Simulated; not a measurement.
**GaH2 (doublet): correlated methods under varied settings at angle H2–Ga1–H3 = 84.4°**

Aim: run GaH2 (doublet) at one geometry under a spread of methods and options, and see what each costs and gives.

The runs use an electronic-structure code, Gaussian basis; the settings change from run to run.

16 further runs of the same task are left out: 11 that didn't finish, 5 set aside as unsound or not needed.

### Step 1. What is computed

The geometry derives from a PBE0/def2-TZVP stationary point (not a proven minimum). One angle is set to the value named; bond lengths are kept. No spin-orbit coupling is included. The filled d shell of Ga may be among the frozen orbitals whatever the setting's name suggests; the logs give the count.

3 atoms, charge 0, spin multiplicity 2.

Atoms are counted from 1 here; the program's logs count them from 0.

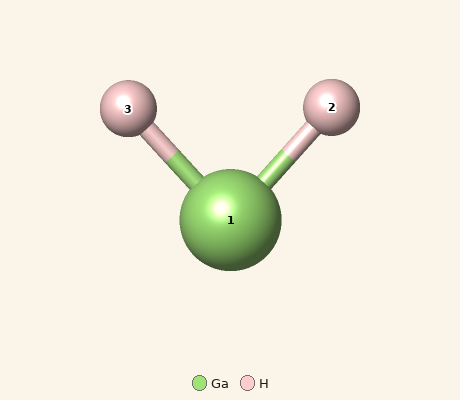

The geometry (gallium green, hydrogen pink); atoms are numbered from 1 in the order of the file.

### Step 2. MP2 on UHF/6-31G*

The input, in.yaml:

```yaml
crystal:
  periodic: [false, false, false]
  atoms:
    - {symbol: Ga, position_ang: [0.000000, -0.033169, 0.000000]}
    - {symbol: H, position_ang: [0.000000, 1.147200, -1.070293]}
    - {symbol: H, position_ang: [0.000000, 1.147200, 1.070293]}
basis:
  gaussian: {orbitals: "6-31G*"}
magnetization: {spin_polarized: true, initial_magnetization: 1}
correlation: {method: mp2, electrons: all}
```

Run with:

```bash
dft run in.yaml --threads 1 --pin off --events-out ev --progress --plain --max-ram 2393MiB
```

The program printed:

```text
Functional definition: HF
  name "HF"
  cite "Fock, Z. Phys. 61, 126 (1930) doi:10.1007/BF01340294"
  parent pbe
  exchange = exact_x
  correlation = 0
375 factors; integrals over basis functions are off by at most 3.1e-4 eV
mean field evaluation 1: about -52355.4315 eV, gradient 6.4e0 eV
mean field evaluation 2: about -52355.4599 eV, gradient 6.4e0 eV
mean field evaluation 4: about -52356.0775 eV, gradient 1.6e0 eV
mean field evaluation 8: about -52356.1034 eV, gradient 2.0e-1 eV
mean field evaluation 16: about -52356.1054 eV, gradient 2.1e-6 eV
mean field -52356.10540285 eV, -1924.0513853121 hartree, gradient 2.1e-6 eV, S^2 0.755538; 0 other end points of the search recorded, 0 dependent functions left out
reference -52356.10540285 eV, -1924.0513853121 hartree; 17, 16 occupied and 22, 23 virtual orbitals, 375 factors
second order -7.74419451 eV of doubles, -0.00000000 eV of singles
Total energy: -52363.84959736 eV, -1924.3359792111 hartree
```

It took 0.3 s on 1 thread of Arm Neoverse V2, shared host.

From the report: ⟨S²⟩ of the determinant 0.756 (pure doublet: 0.75).

### Step 3. CCSD on ROHF/aug-cc-pVDZ

The input, in.yaml:

```yaml
crystal:
  periodic: [false, false, false]
  atoms:
    - {symbol: Ga, position_ang: [0.000000, -0.033169, 0.000000]}
    - {symbol: H, position_ang: [0.000000, 1.147200, -1.070293]}
    - {symbol: H, position_ang: [0.000000, 1.147200, 1.070293]}
basis:
  gaussian: {orbitals: aug-cc-pVDZ}
magnetization: {spin_polarized: false, initial_magnetization: 1}
correlation: {method: ccsd, electrons: valence}
accuracy: high
scf: {lower_state_search: full}
```

Launched as before.

The program printed (excerpt; [...] marks lines left out):

```text
Functional definition: HF
  name "HF"
  cite "Fock, Z. Phys. 61, 126 (1930) doi:10.1007/BF01340294"
  parent pbe
[...]
1053 factors; integrals over basis functions are off by at most 4.1e-9 eV
[...]
mean field -52362.91855077 eV, -1924.3017638798 hartree, gradient 6.2e-9 eV, S^2 0.750000; 5 other end points of the search recorded, 0 dependent functions left out
determinant -52362.91855077 eV, -1924.3017638798 hartree, with singles and doubles -52365.73932580 eV, -1924.4054254503 hartree
determinant -52360.15292271 eV, -1924.2001289232 hartree, with singles and doubles -52363.48021170 eV, -1924.3224045384 hartree
determinant -52359.84499458 eV, -1924.1888127731 hartree, with singles and doubles -52363.07968813 eV, -1924.3076855686 hartree
9 core orbitals not correlated: weight in the atoms' cores, before any rotation towards them, 1.000 or more for the frozen orbitals, at most 0.000 for the correlated occupied ones
reference -52362.91855077 eV, -1924.3017638798 hartree; 8, 7 occupied and 37, 38 virtual orbitals, 1053 factors
second order -2.21115077 eV of doubles, -0.02541735 eV of singles
cycle   1  -2.80366542 eV  change   -8.3e-2 eV  update   1.5e-2
[...]
cycle  19  -2.81103997 eV  change   4.8e-10 eV  update   1.2e-9
Total energy: -52365.72959074 eV, -1924.4050676933 hartree
```

Run time: 4.5 s. Hardware: 1 thread of Arm Neoverse V2, shared host.

From the report: correlation -2.8110 eV; T1 0.015; largest double amplitude 0.03.

### Step 4. BCCD(T) on UHF/aug-cc-pVDZ

The input, in.yaml:

```yaml
crystal:
  periodic: [false, false, false]
  atoms:
    - {symbol: Ga, position_ang: [0.000000, -0.033169, 0.000000]}
    - {symbol: H, position_ang: [0.000000, 1.147200, -1.070293]}
    - {symbol: H, position_ang: [0.000000, 1.147200, 1.070293]}
basis:
  gaussian: {orbitals: aug-cc-pVDZ}
magnetization: {spin_polarized: true, initial_magnetization: 1}
correlation: {method: bccd_t, electrons: outside_noble_gas}
output: {forces: true}
```

Same command.

The program printed (excerpt; [...] marks lines left out):

```text
Functional definition: HF
  name "HF"
  cite "Fock, Z. Phys. 61, 126 (1930) doi:10.1007/BF01340294"
  parent pbe
[...]
576 factors; integrals over basis functions are off by at most 4.1e-4 eV
[...]
mean field -52362.96484550 eV, -1924.3034651799 hartree, gradient 7.2e-6 eV, S^2 0.757365; 2 other end points of the search recorded, 0 dependent functions left out
determinant -52362.96484550 eV, -1924.3034651799 hartree, with singles and doubles -52365.14806541 eV, -1924.3836970317 hartree
determinant -52360.45134434 eV, -1924.2110957160 hartree, with singles and doubles -52362.85409693 eV, -1924.2993952448 hartree
determinant -52360.02409280 eV, -1924.1953945114 hartree, with singles and doubles -52362.49164041 eV, -1924.2860752133 hartree
14 core orbitals not correlated: weight in the atoms' cores, before any rotation towards them, 0.998 or more for the frozen orbitals, at most 0.001 for the correlated occupied ones
reference -52362.96484550 eV, -1924.3034651799 hartree; 3, 2 occupied and 37, 38 virtual orbitals, 576 factors
second order -1.62359444 eV of doubles, -0.00000000 eV of singles
cycle   1  -2.16542372 eV  change   -7.0e-2 eV  update   1.4e-2
[...]
cycle  11  -2.17010969 eV  change   -1.8e-7 eV  update   4.2e-7
perturbative correction -0.04066269 eV, -0.0014943263 hartree
[...]
Total energy: -52365.17561788 eV, -1924.3847095662 hartree
Atom 0 at     0.000000    -0.033169     0.000000 Å, force    -0.000000     0.843944    -0.000000 eV/Å
Atom 1 at     0.000000     1.147200    -1.070293 Å, force     0.000000    -0.421972    -1.340893 eV/Å
Atom 2 at     0.000000     1.147200     1.070293 Å, force     0.000000    -0.421972     1.340893 eV/Å
Dipole moment:    -0.000000    -0.301705     0.000000 e Å
```

It took 3.4 s on 1 thread of Arm Neoverse V2, shared host.

From the report: ⟨S²⟩ of the determinant 0.757 (pure doublet: 0.75); correlation -2.2108 eV; largest double amplitude 0.03.

### Step 5. MP2 on UHF/aug-cc-pVDZ

Changes to in.yaml since step 4:

```diff
@@ -9,3 +9,3 @@
 magnetization: {spin_polarized: true, initial_magnetization: 1}
-correlation: {method: bccd_t, electrons: outside_noble_gas}
-output: {forces: true}
+correlation: {method: mp2, electrons: valence}
+scf: {lower_state_search: off}
```

The command is unchanged.

The program printed (excerpt; [...] marks lines left out):

```text
Functional definition: HF
  name "HF"
  cite "Fock, Z. Phys. 61, 126 (1930) doi:10.1007/BF01340294"
  parent pbe
[...]
576 factors; integrals over basis functions are off by at most 4.1e-4 eV
[...]
mean field -52362.96484550 eV, -1924.3034651799 hartree, gradient 7.2e-6 eV, S^2 0.757365; 0 other end points of the search recorded, 0 dependent functions left out
9 core orbitals not correlated: weight in the atoms' cores, before any rotation towards them, 1.000 or more for the frozen orbitals, at most 0.000 for the correlated occupied ones
reference -52362.96484550 eV, -1924.3034651799 hartree; 8, 7 occupied and 37, 38 virtual orbitals, 576 factors
second order -2.19841325 eV of doubles, -0.00000000 eV of singles
Total energy: -52365.16325875 eV, -1924.3842553766 hartree
Checks for a lower state left out: stability, starts, cluster_reference, orbital_swaps, neighbouring_geometries, increment
```

It took 0.48 s on 1 thread of Arm Neoverse V2, shared host.

From the report: ⟨S²⟩ of the determinant 0.757 (pure doublet: 0.75).

### Step 6. BCCD on ROHF/def2-mTZVP

The input, in.yaml:

```yaml
crystal:
  periodic: [false, false, false]
  atoms:
    - {symbol: Ga, position_ang: [0.000000, -0.033169, 0.000000]}
    - {symbol: H, position_ang: [0.000000, 1.147200, -1.070293]}
    - {symbol: H, position_ang: [0.000000, 1.147200, 1.070293]}
basis:
  gaussian: {orbitals: def2-mTZVP}
magnetization: {spin_polarized: false, initial_magnetization: 1}
correlation: {method: bccd, electrons: outside_noble_gas}
output: {forces: true}
```

The command is unchanged.

The program printed (excerpt; [...] marks lines left out):

```text
Functional definition: HF
  name "HF"
  cite "Fock, Z. Phys. 61, 126 (1930) doi:10.1007/BF01340294"
  parent pbe
[...]
403 factors; integrals over basis functions are off by at most 5.3e-4 eV
[...]
mean field -52363.71303356 eV, -1924.3309605837 hartree, gradient 6.6e-7 eV, S^2 0.750000; 2 other end points of the search recorded, 0 dependent functions left out
[...]
determinant -52363.71303356 eV, -1924.3309605837 hartree, with singles and doubles -52365.47479359 eV, -1924.3957040709 hartree
determinant -52360.91283131 eV, -1924.2280550491 hartree, with singles and doubles -52363.31176813 eV, -1924.3162143513 hartree
determinant -52360.62005796 eV, -1924.2172958270 hartree, with singles and doubles -52362.92561618 eV, -1924.3020235288 hartree
14 core orbitals not correlated: weight in the atoms' cores, before any rotation towards them, 0.999 or more for the frozen orbitals, at most 0.001 for the correlated occupied ones
reference -52363.71303356 eV, -1924.3309605837 hartree; 3, 2 occupied and 25, 26 virtual orbitals, 403 factors
second order -1.24869527 eV of doubles, -0.01905263 eV of singles
cycle   1  -1.74990522 eV  change   -6.5e-2 eV  update   1.5e-2
[...]
cycle  10  -1.75633508 eV  change   -5.7e-7 eV  update   9.9e-7
[...]
Total energy: -52365.46936864 eV, -1924.3955047075 hartree
Atom 0 at     0.000000    -0.033169     0.000000 Å, force     0.000000     0.725594    -0.000000 eV/Å
Atom 1 at     0.000000     1.147200    -1.070293 Å, force     0.000000    -0.362797    -1.377882 eV/Å
Atom 2 at     0.000000     1.147200     1.070293 Å, force    -0.000000    -0.362797     1.377882 eV/Å
Dipole moment:    -0.000000    -0.273248     0.000000 e Å
```

Wall time 1.4 s (1 thread of Arm Neoverse V2, shared host).

From the report: correlation -1.7563 eV; largest double amplitude 0.05.

### Step 7. BCCD on UHF/6-31G*

The input, in.yaml:

```yaml
crystal:
  periodic: [false, false, false]
  atoms:
    - {symbol: Ga, position_ang: [0.000000, -0.033169, 0.000000]}
    - {symbol: H, position_ang: [0.000000, 1.147200, -1.070293]}
    - {symbol: H, position_ang: [0.000000, 1.147200, 1.070293]}
basis:
  gaussian: {orbitals: "6-31G*"}
magnetization: {spin_polarized: true, initial_magnetization: 1}
hamiltonian: {pseudopotentials: {relativity: none}}
correlation: {method: bccd, electrons: outside_noble_gas, diis_vectors: 2}
accuracy: high
scf: {lower_state_search: full}
output: {forces: true}
```

Launched as before.

The program printed (excerpt; [...] marks lines left out):

```text
Functional definition: HF
  name "HF"
  cite "Fock, Z. Phys. 61, 126 (1930) doi:10.1007/BF01340294"
  parent pbe
[...]
641 factors; integrals over basis functions are off by at most 3.0e-9 eV
[...]
mean field -52356.10551858 eV, -1924.0513895649 hartree, gradient 2.6e-8 eV, S^2 0.755538; 4 other end points of the search recorded, 0 dependent functions left out
determinant -52356.10551858 eV, -1924.0513895649 hartree, with singles and doubles -52357.74877435 eV, -1924.1117781004 hartree
determinant -52353.52342570 eV, -1923.9564994017 hartree, with singles and doubles -52355.53323930 eV, -1924.0303586894 hartree
determinant -52353.15123284 eV, -1923.9428215666 hartree, with singles and doubles -52355.17129317 eV, -1924.0170574145 hartree
14 core orbitals not correlated: weight in the atoms' cores, before any rotation towards them, 0.998 or more for the frozen orbitals, at most 0.001 for the correlated occupied ones
reference -52356.10551858 eV, -1924.0513895649 hartree; 3, 2 occupied and 22, 23 virtual orbitals, 641 factors
second order -1.17506527 eV of doubles, -0.00000000 eV of singles
cycle   1  -1.64089801 eV  change   -2.8e-2 eV  update   1.3e-2
[...]
cycle  22  -1.64542833 eV  change   1.9e-10 eV  update  4.1e-10
[...]
Total energy: -52357.75094690 eV, -1924.1118579405 hartree
Atom 0 at     0.000000    -0.033169     0.000000 Å, force    -0.000000     0.682201    -0.000000 eV/Å
Atom 1 at     0.000000     1.147200    -1.070293 Å, force     0.000000    -0.341100    -1.397692 eV/Å
Atom 2 at     0.000000     1.147200     1.070293 Å, force     0.000000    -0.341100     1.397692 eV/Å
Dipole moment:     0.000000    -0.218882     0.000000 e Å
```

Run time: 2.6 s. Hardware: 1 thread of Arm Neoverse V2, shared host.

From the report: ⟨S²⟩ of the determinant 0.756 (pure doublet: 0.75); correlation -1.6454 eV; largest double amplitude 0.04.

### Step 8. The runs in one table

Where basis and cores are those of an earlier FCI/aug-cc-pVDZ run (-52365.1826 eV), and the state is the same kind, the miss against it is given.

| level | correlated | functions | energy (eV) | from FCI (meV) | time |
| --- | --- | --- | --- | --- | --- |
| MP2 on UHF/6-31G* | all | 39 | -52363.8496 |  | 0.3 s |
| CCSD on ROHF/aug-cc-pVDZ | valence | 54 | -52365.7296 |  | 4.5 s |
| BCCD(T) on UHF/aug-cc-pVDZ | outside noble gas | 54 | -52365.1756 | 7.0 | 3.4 s |
| MP2 on UHF/aug-cc-pVDZ | valence | 54 | -52365.1633 |  | 0.48 s |
| BCCD on ROHF/def2-mTZVP | outside noble gas | 42 | -52365.4694 |  | 1.4 s |
| BCCD on UHF/6-31G* | outside noble gas | 39 | -52357.7509 |  | 2.6 s |

### Step 9. Summary of results

```
quantity                            value
    runs                                6
quickest         MP2 on UHF/6-31G*, 0.3 s
 slowest  CCSD on ROHF/aug-cc-pVDZ, 4.5 s
```

What this shows: Total energies in different bases, with other cores or another treatment of relativity can't be set against each other. CCSD on ROHF/aug-cc-pVDZ took 15 times as long as MP2 on UHF/6-31G*; the jobs differ in more than the method.
